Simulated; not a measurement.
**AlCO (quartet): correlated methods under varied settings**

What do other methods and options give for AlCO (quartet) at this geometry, and how long do they take?

Computed with an electronic-structure code, Gaussian basis. Level: the settings change from run to run.

28 further runs of the same task are left out: 10 for a known fault of the program, 8 that didn't finish, 10 set aside as unsound or not needed.

### 1 The system

The geometry is a PBE0/def2-TZVP stationary point (not a proven minimum).

3 atoms, charge 0, spin multiplicity 4.

Atoms are counted from 1 here; the program's logs count them from 0.

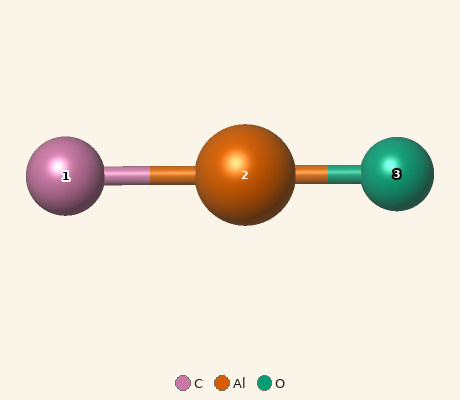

The structure; carbon pink, aluminium orange, oxygen teal; atoms are numbered from 1 in the order of the file.

### 2 MRCISD+Q(13,8)/6-31G

Input file in.yaml:

```yaml
crystal:
  periodic: [false, false, false]
  atoms:
    - {symbol: C, position_ang: [0.000000, 0.000000, 1.794300]}
    - {symbol: Al, position_ang: [0.000000, 0.000000, -0.098300]}
    - {symbol: O, position_ang: [0.000000, 0.000000, -1.696000]}
basis:
  gaussian: {orbitals: 6-31G}
magnetization: {spin_polarized: false, initial_magnetization: 3}
correlation: {method: fic_mrcisd_q, electrons: outside_noble_gas, active_space: {window: {electrons: 13, orbitals: 8}}}
accuracy: high
```

Command:

```
$ dft run in.yaml --threads 1 --pin off --events-out ev --progress --plain --max-ram 2393MiB
```

Log:

```text
Functional definition: HF
  name "HF"
  cite "Fock, Z. Phys. 61, 126 (1930) doi:10.1007/BF01340294"
  parent pbe
  exchange = exact_x
  correlation = 0
640 factors; integrals over basis functions are off by at most 3.4e-9 eV
mean field evaluation 1: about -9635.3909 eV, gradient 5.1e1 eV
mean field evaluation 2: about -9635.4557 eV, gradient 5.1e1 eV
mean field evaluation 4: about -9639.0185 eV, gradient 3.1e1 eV
mean field evaluation 8: about -9643.9227 eV, gradient 8.4e-1 eV
mean field evaluation 16: about -9643.9815 eV, gradient 1.2e-7 eV
mean field evaluation 32: about -9640.0129 eV, gradient 3.3e-6 eV
mean field evaluation 64: about -9642.4027 eV, gradient 2.1e-4 eV
mean field evaluation 96: about -9641.6351 eV, gradient 1.6e1 eV
mean field evaluation 128: about -9641.6478 eV, gradient 6.4e0 eV
mean field evaluation 160: about -9496.2259 eV, gradient 9.9e1 eV
mean field -9643.98149278 eV, -354.4097829341 hartree, gradient 2.6e-8 eV, S^2 3.750000; 6 other end points of the search recorded, 0 dependent functions left out
reference -9643.98149278 eV, -354.4097829341 hartree; 15, 12 occupied and 16, 19 virtual orbitals, 640 factors
state -9643.98329570 eV, -354.4098491903 hartree
contracted CI cycle   1: correlation 0.00000000 eV, 0.0000000000 hartree, residual 2.05e1 eV
contracted CI cycle   2: correlation -5.03916000 eV, -0.1851857142 hartree, residual 3.89e0 eV
contracted CI cycle   3: correlation -5.35185081 eV, -0.1966768898 hartree, residual 1.58e0 eV
contracted CI cycle   4: correlation -5.39446464 eV, -0.1982429190 hartree, residual 5.67e-1 eV
contracted CI cycle   5: correlation -5.40131887 eV, -0.1984948073 hartree, residual 2.08e-1 eV
contracted CI cycle   6: correlation -5.40217252 eV, -0.1985261785 hartree, residual 6.32e-2 eV
contracted CI cycle   7: correlation -5.40225092 eV, -0.1985290597 hartree, residual 2.08e-2 eV
contracted CI cycle   8: correlation -5.40225926 eV, -0.1985293661 hartree, residual 6.20e-3 eV
contracted CI cycle   9: correlation -5.40226005 eV, -0.1985293952 hartree, residual 2.18e-3 eV
contracted CI cycle  10: correlation -5.40226014 eV, -0.1985293983 hartree, residual 7.78e-4 eV
contracted CI cycle  11: correlation -5.40226015 eV, -0.1985293987 hartree, residual 2.47e-4 eV
contracted CI cycle  12: correlation -5.40226015 eV, -0.1985293987 hartree, residual 8.16e-5 eV
contracted CI cycle  13: correlation -5.40226015 eV, -0.1985293987 hartree, residual 2.71e-5 eV
contracted CI cycle  14: correlation -5.40226015 eV, -0.1985293987 hartree, residual 8.83e-6 eV
contracted CI cycle  15: correlation -5.40226015 eV, -0.1985293987 hartree, residual 2.73e-6 eV
contracted CI cycle  16: correlation -5.40226015 eV, -0.1985293987 hartree, residual 1.20e-6 eV
contracted CI cycle  17: correlation -5.40226015 eV, -0.1985293987 hartree, residual 4.61e-7 eV
state -9643.98329570 eV, -354.4098491903 hartree; corrected -9649.93766143 eV, -354.6286680951 hartree
state -9642.40375057 eV, -354.3518019774 hartree
contracted CI cycle   1: correlation 0.00000000 eV, 0.0000000000 hartree, residual 1.84e1 eV
contracted CI cycle   2: correlation -4.64250481 eV, -0.1706089051 hartree, residual 2.83e0 eV
contracted CI cycle   3: correlation -4.83957592 eV, -0.1778511347 hartree, residual 1.01e0 eV
contracted CI cycle   4: correlation -4.86156753 eV, -0.1786593114 hartree, residual 3.29e-1 eV
contracted CI cycle   5: correlation -4.86407860 eV, -0.1787515916 hartree, residual 1.08e-1 eV
contracted CI cycle   6: correlation -4.86435044 eV, -0.1787615814 hartree, residual 4.35e-2 eV
contracted CI cycle   7: correlation -4.86439108 eV, -0.1787630749 hartree, residual 1.60e-2 eV
contracted CI cycle   8: correlation -4.86439689 eV, -0.1787632885 hartree, residual 5.84e-3 eV
contracted CI cycle   9: correlation -4.86439767 eV, -0.1787633172 hartree, residual 2.04e-3 eV
contracted CI cycle  10: correlation -4.86439777 eV, -0.1787633208 hartree, residual 7.70e-4 eV
contracted CI cycle  11: correlation -4.86439778 eV, -0.1787633213 hartree, residual 2.70e-4 eV
contracted CI cycle  12: correlation -4.86439779 eV, -0.1787633214 hartree, residual 9.62e-5 eV
contracted CI cycle  13: correlation -4.86439779 eV, -0.1787633214 hartree, residual 3.47e-5 eV
contracted CI cycle  14: correlation -4.86439779 eV, -0.1787633214 hartree, residual 1.40e-5 eV
contracted CI cycle  15: correlation -4.86439779 eV, -0.1787633214 hartree, residual 4.48e-6 eV
contracted CI cycle  16: correlation -4.86439779 eV, -0.1787633214 hartree, residual 1.55e-6 eV
contracted CI cycle  17: correlation -4.86439779 eV, -0.1787633214 hartree, residual 4.75e-7 eV
state -9642.40375057 eV, -354.3518019774 hartree; corrected -9647.80380823 eV, -354.5502504363 hartree
state -9643.98329570 eV, -354.4098491903 hartree; corrected -9649.93766143 eV, -354.6286680951 hartree
Total energy: -9649.93766143 eV, -354.6286680951 hartree
```

Run time: 16 s. Hardware: 1 thread of Intel Xeon at 2.50GHz, shared host.

From the report: 16 determinants; active occupations 2.00, 2.00, 2.00, 2.00, 2.00, 1.00, 1.00, 1.00.

### 3 CCSD(T) on UHF/def2-mTZVP

Input file in.yaml:

```yaml
crystal:
  periodic: [false, false, false]
  atoms:
    - {symbol: C, position_ang: [0.000000, 0.000000, 1.794300]}
    - {symbol: Al, position_ang: [0.000000, 0.000000, -0.098300]}
    - {symbol: O, position_ang: [0.000000, 0.000000, -1.696000]}
basis:
  gaussian: {orbitals: def2-mTZVP, point_charges: [{charge: -1.00, position_ang: [4.354, -0.896, 0.596]}]}
magnetization: {spin_polarized: true, initial_magnetization: 3}
correlation: {method: ccsd_t, electrons: outside_noble_gas}
scf: {omitted_lower_state_checks: [cluster_reference]}
```

Launched as before.

Log:

```text
Functional definition: HF
  name "HF"
  cite "Fock, Z. Phys. 61, 126 (1930) doi:10.1007/BF01340294"
  parent pbe
  exchange = exact_x
  correlation = 0
these checks for a lower state are left out or cut short: cluster_reference
575 factors; integrals over basis functions are off by at most 1.0e-3 eV
mean field evaluation 1: about -9640.6870 eV, gradient 3.7e1 eV
mean field evaluation 2: about -9640.7346 eV, gradient 3.7e1 eV
mean field evaluation 4: about -9647.2003 eV, gradient 4.9e0 eV
mean field evaluation 8: about -9647.6661 eV, gradient 1.1e0 eV
mean field evaluation 16: about -9647.7224 eV, gradient 6.5e-4 eV
mean field evaluation 32: about -9647.6128 eV, gradient 1.0e0 eV
mean field evaluation 64: about -9647.6793 eV, gradient 7.3e-1 eV
mean field evaluation 96: about -9646.2669 eV, gradient 8.5e-1 eV
mean field evaluation 128: about -9647.7195 eV, gradient 3.1e-1 eV
mean field -9647.72237044 eV, -354.5472576526 hartree, gradient 2.2e-6 eV, S^2 3.759483; 8 other end points of the search recorded, 0 dependent functions left out
7 core orbitals not correlated: weight in the atoms' cores, before any rotation towards them, 1.000 or more for the frozen orbitals, at most 0.000 for the correlated occupied ones
reference -9647.72237044 eV, -354.5472576526 hartree; 8, 5 occupied and 50, 53 virtual orbitals, 575 factors
second order -8.93358037 eV of doubles, -0.00000000 eV of singles
cycle   1  -8.56114447 eV  change    3.7e-1 eV  update   1.5e-1
cycle   2  -8.95459156 eV  change   -3.9e-1 eV  update   7.5e-2
cycle   3  -9.10618945 eV  change   -1.5e-1 eV  update   3.7e-2
cycle   4  -9.12201232 eV  change   -1.6e-2 eV  update   1.4e-2
cycle   5  -9.11747101 eV  change    4.5e-3 eV  update   7.1e-3
cycle   6  -9.12153405 eV  change   -4.1e-3 eV  update   3.4e-3
cycle   7  -9.12256154 eV  change   -1.0e-3 eV  update   2.0e-3
cycle   8  -9.12254020 eV  change    2.1e-5 eV  update   8.5e-4
cycle   9  -9.12300291 eV  change   -4.6e-4 eV  update   4.7e-4
cycle  10  -9.12295339 eV  change    5.0e-5 eV  update   2.2e-4
cycle  11  -9.12277207 eV  change    1.8e-4 eV  update   9.8e-5
cycle  12  -9.12276865 eV  change    3.4e-6 eV  update   6.3e-5
cycle  13  -9.12278875 eV  change   -2.0e-5 eV  update   3.4e-5
cycle  14  -9.12277525 eV  change    1.3e-5 eV  update   2.1e-5
cycle  15  -9.12280578 eV  change   -3.1e-5 eV  update   1.2e-5
cycle  16  -9.12280956 eV  change   -3.8e-6 eV  update   8.1e-6
perturbative correction -0.43026046 eV, -0.0158117803 hartree
Total energy: -9657.27544046 eV, -354.8983265005 hartree
Checks for a lower state left out: cluster_reference
```

Run time: 15 s. Hardware: 1 thread of Intel Xeon at 2.50GHz, shared host.

From the report: ⟨S²⟩ of the determinant 3.759 (pure quartet: 3.75); correlation -9.5531 eV; T1 0.034; largest double amplitude 0.04.

### 4 CCSD(T) on ROHF/6-31++G**

Input file in.yaml:

```yaml
crystal:
  periodic: [false, false, false]
  atoms:
    - {symbol: C, position_ang: [0.000000, 0.000000, 1.794300]}
    - {symbol: Al, position_ang: [0.000000, 0.000000, -0.098300]}
    - {symbol: O, position_ang: [0.000000, 0.000000, -1.696000]}
basis:
  gaussian: {orbitals: "6-31++G**"}
magnetization: {spin_polarized: false, initial_magnetization: 3}
correlation: {method: ccsd_t, electrons: outside_noble_gas, diis_vectors: 4}
output: {forces: true}
```

Launched as before.

Log:

```text
Functional definition: HF
  name "HF"
  cite "Fock, Z. Phys. 61, 126 (1930) doi:10.1007/BF01340294"
  parent pbe
  exchange = exact_x
  correlation = 0
513 factors; integrals over basis functions are off by at most 8.7e-4 eV
mean field evaluation 1: about -9637.9011 eV, gradient 5.2e1 eV
mean field evaluation 2: about -9637.9232 eV, gradient 5.2e1 eV
mean field evaluation 4: about -9640.7264 eV, gradient 3.3e1 eV
mean field evaluation 8: about -9645.8761 eV, gradient 9.7e-1 eV
mean field evaluation 16: about -9645.8969 eV, gradient 8.4e-5 eV
mean field evaluation 32: about -9645.8966 eV, gradient 2.9e-1 eV
mean field evaluation 64: about -9643.2111 eV, gradient 3.0e0 eV
mean field evaluation 96: about -9635.2002 eV, gradient 3.3e1 eV
mean field evaluation 128: about -9638.6600 eV, gradient 2.7e1 eV
mean field evaluation 160: about -9639.1971 eV, gradient 4.0e0 eV
mean field evaluation 192: about -9640.6984 eV, gradient 2.1e-1 eV
mean field evaluation 224: about -9636.7325 eV, gradient 8.6e0 eV
mean field evaluation 256: about -9644.3535 eV, gradient 4.8e-1 eV
mean field evaluation 288: about -9643.0221 eV, gradient 5.2e-1 eV
mean field evaluation 320: about -9642.7057 eV, gradient 8.7e0 eV
mean field evaluation 352: about -9642.0256 eV, gradient 1.1e-1 eV
mean field evaluation 384: about -9641.9997 eV, gradient 1.8e-2 eV
mean field evaluation 416: about -9641.8209 eV, gradient 3.0e-2 eV
mean field evaluation 448: about -9640.6991 eV, gradient 1.2e-2 eV
mean field evaluation 480: about -9640.7822 eV, gradient 1.7e-2 eV
mean field evaluation 512: about -9639.4393 eV, gradient 5.8e-1 eV
mean field evaluation 544: about -9640.4008 eV, gradient 3.1e0 eV
mean field evaluation 576: about -9640.0228 eV, gradient 1.8e1 eV
mean field -9645.89694850 eV, -354.4801746337 hartree, gradient 3.7e-6 eV, S^2 3.750000; 3 other end points of the search recorded, 0 dependent functions left out
mean field evaluation 608: about -9639.4569 eV, gradient 2.4e1 eV
mean field evaluation 640: about -9643.2853 eV, gradient 1.6e1 eV
mean field evaluation 672: about -9643.5777 eV, gradient 3.5e0 eV
mean field evaluation 704: about -9644.5616 eV, gradient 1.3e-2 eV
determinant -9645.89694850 eV, -354.4801746337 hartree, with singles and doubles -9654.63587872 eV, -354.8013243957 hartree
determinant -9644.35549694 eV, -354.4235273336 hartree, with singles and doubles -9652.74708745 eV, -354.7319125969 hartree
determinant -9643.03060720 eV, -354.3748385336 hartree, with singles and doubles -9651.40656429 eV, -354.6826492794 hartree
7 core orbitals not correlated: weight in the atoms' cores, before any rotation towards them, 1.000 or more for the frozen orbitals, at most 0.000 for the correlated occupied ones
reference -9645.89694850 eV, -354.4801746337 hartree; 8, 5 occupied and 46, 49 virtual orbitals, 513 factors
second order -8.49915780 eV of doubles, -0.02789152 eV of singles
cycle   1  -8.74720447 eV  change   -1.5e-1 eV  update   2.3e-2
cycle   2  -8.76362980 eV  change   -1.6e-2 eV  update   8.7e-3
cycle   3  -8.76568078 eV  change   -2.1e-3 eV  update   6.2e-3
cycle   4  -8.77319025 eV  change   -7.5e-3 eV  update   3.1e-3
cycle   5  -8.77371444 eV  change   -5.2e-4 eV  update   1.9e-3
cycle   6  -8.77507948 eV  change   -1.4e-3 eV  update   8.8e-4
cycle   7  -8.77552750 eV  change   -4.5e-4 eV  update   4.9e-4
cycle   8  -8.77546685 eV  change    6.1e-5 eV  update   2.4e-4
cycle   9  -8.77545867 eV  change    8.2e-6 eV  update   1.2e-4
cycle  10  -8.77542779 eV  change    3.1e-5 eV  update   5.7e-5
cycle  11  -8.77540680 eV  change    2.1e-5 eV  update   3.2e-5
cycle  12  -8.77542482 eV  change   -1.8e-5 eV  update   1.5e-5
cycle  13  -8.77542420 eV  change    6.3e-7 eV  update   9.8e-6
cycle  14  -8.77543314 eV  change   -8.9e-6 eV  update   5.4e-6
cycle  15  -8.77543571 eV  change   -2.6e-6 eV  update   3.9e-6
cycle  16  -8.77543842 eV  change   -2.7e-6 eV  update   2.2e-6
perturbative correction -0.36086860 eV, -0.0132616764 hartree
the calculation of the forces begins
Total energy: -9655.03325552 eV, -354.8159277238 hartree
Atom 0 at     0.000000     0.000000     1.794300 Å, force    -0.000000     0.000000     0.193230 eV/Å
Atom 1 at     0.000000     0.000000    -0.098300 Å, force     0.000000     0.000000     1.229519 eV/Å
Atom 2 at     0.000000     0.000000    -1.696000 Å, force    -0.000000    -0.000000    -1.422749 eV/Å
Dipole moment:     0.000000     0.000000     0.820845 e Å
```

Wall time 39 s (1 thread of Intel Xeon at 2.50GHz, shared host); peak memory 0.27 GiB.

From the report: correlation -9.1363 eV; T1 0.039; largest double amplitude 0.03.

### 5 CASSCF(3,4)/cc-pVDZ

Input file in.yaml:

```yaml
crystal:
  periodic: [false, false, false]
  atoms:
    - {symbol: C, position_ang: [0.000000, 0.000000, 1.794300]}
    - {symbol: Al, position_ang: [0.000000, 0.000000, -0.098300]}
    - {symbol: O, position_ang: [0.000000, 0.000000, -1.696000]}
basis:
  gaussian: {orbitals: cc-pVDZ}
magnetization: {spin_polarized: false, initial_magnetization: 3}
correlation: {active_space: {window: {electrons: 3, orbitals: 4}, states: [{multiplicity: 4, weights: [1, 0.5, 0.5]}], root: 2}}
accuracy: high
```

Same command.

Log:

```text
Functional definition: HF
  name "HF"
  cite "Fock, Z. Phys. 61, 126 (1930) doi:10.1007/BF01340294"
  parent pbe
  exchange = exact_x
  correlation = 0
895 factors; integrals over basis functions are off by at most 3.4e-9 eV
mean field evaluation 1: about -9638.1606 eV, gradient 5.0e1 eV
mean field evaluation 2: about -9638.1694 eV, gradient 5.0e1 eV
mean field evaluation 4: about -9641.4435 eV, gradient 3.1e1 eV
mean field evaluation 8: about -9646.0324 eV, gradient 8.0e-1 eV
mean field evaluation 16: about -9646.0387 eV, gradient 8.6e-9 eV
mean field evaluation 32: about -9644.6183 eV, gradient 4.6e-1 eV
mean field evaluation 64: about -9639.5214 eV, gradient 1.4e0 eV
mean field -9646.03867142 eV, -354.4853828548 hartree, gradient 8.6e-9 eV, S^2 3.750000; 3 other end points of the search recorded, 0 dependent functions left out
reference -9646.03867142 eV, -354.4853828548 hartree; 15, 12 occupied and 31, 34 virtual orbitals, 895 factors
state -9644.51736642 eV, -354.4294759272 hartree
state -9641.81571389 eV, -354.3301920282 hartree
state -9641.80655673 eV, -354.3298555085 hartree
1 active orbitals were swapped for others, from the solution at -9642.71586001 eV, -354.3632717879 hartree to that at -9643.16425086 eV, -354.3797498478 hartree; typed "places" are swapped only where nearly empty or full, and so, without "given_window_search", are "orbital_numbers", "shells" and a window whose orbitals a file names under [Active]
Total energy: -9641.80655673 eV, -354.3298555085 hartree
```

It took 11 s on 1 thread of Intel Xeon at 2.50GHz, shared host.

From the report: 4 determinants; active occupations (of the averaged states) 1.00, 0.75, 0.75, 0.50.

### 6 CASSCF(7,6)/STO-3G

Input file in.yaml:

```yaml
crystal:
  periodic: [false, false, false]
  atoms:
    - {symbol: C, position_ang: [0.000000, 0.000000, 1.794300]}
    - {symbol: Al, position_ang: [0.000000, 0.000000, -0.098300]}
    - {symbol: O, position_ang: [0.000000, 0.000000, -1.696000]}
basis:
  gaussian: {orbitals: STO-3G}
magnetization: {spin_polarized: false, initial_magnetization: 3}
correlation: {active_space: {window: {electrons: 7, orbitals: 6}, states: [{multiplicity: 4, weights: [0.5, 1, 0.5, 0.5]}, {multiplicity: 6, weights: [1]}]}}
scf: {lower_state_search: off}
```

Same command.

Log:

```text
Functional definition: HF
  name "HF"
  cite "Fock, Z. Phys. 61, 126 (1930) doi:10.1007/BF01340294"
  parent pbe
  exchange = exact_x
  correlation = 0
these checks for a lower state are left out or cut short: stability, starts, cluster_reference, orbital_swaps, neighbouring_geometries, increment
317 factors; integrals over basis functions are off by at most 3.1e-8 eV
mean field evaluation 1: about -9517.5408 eV, gradient 3.4e1 eV
mean field evaluation 2: about -9517.5593 eV, gradient 3.4e1 eV
mean field evaluation 4: about -9520.5393 eV, gradient 2.4e1 eV
mean field evaluation 8: about -9524.8795 eV, gradient 6.1e0 eV
mean field evaluation 16: about -9525.0765 eV, gradient 3.5e-5 eV
mean field -9525.07645177 eV, -350.0401032737 hartree, gradient 2.4e-6 eV, S^2 3.750000; 0 other end points of the search recorded, 0 dependent functions left out
reference -9525.07645177 eV, -350.0401032737 hartree; 15, 12 occupied and 4, 7 virtual orbitals, 317 factors
state -9525.12630959 eV, -350.0419355148 hartree
state -9524.80559582 eV, -350.0301495014 hartree
state -9523.40836253 eV, -349.9788021248 hartree
state -9521.56501321 eV, -349.9110602871 hartree
state -9521.95097712 eV, -349.9252441990 hartree
Total energy: -9523.37326160 eV, -349.9775121896 hartree
Checks for a lower state left out: stability, starts, cluster_reference, orbital_swaps, neighbouring_geometries, increment
```

It took 0.98 s on 1 thread of Intel Xeon at 2.50GHz, shared host.

From the report: 90 determinants; active occupations (of the averaged states) 1.81, 1.37, 1.29, 1.00, 0.99, 0.53.

[end of part 1 of 2]
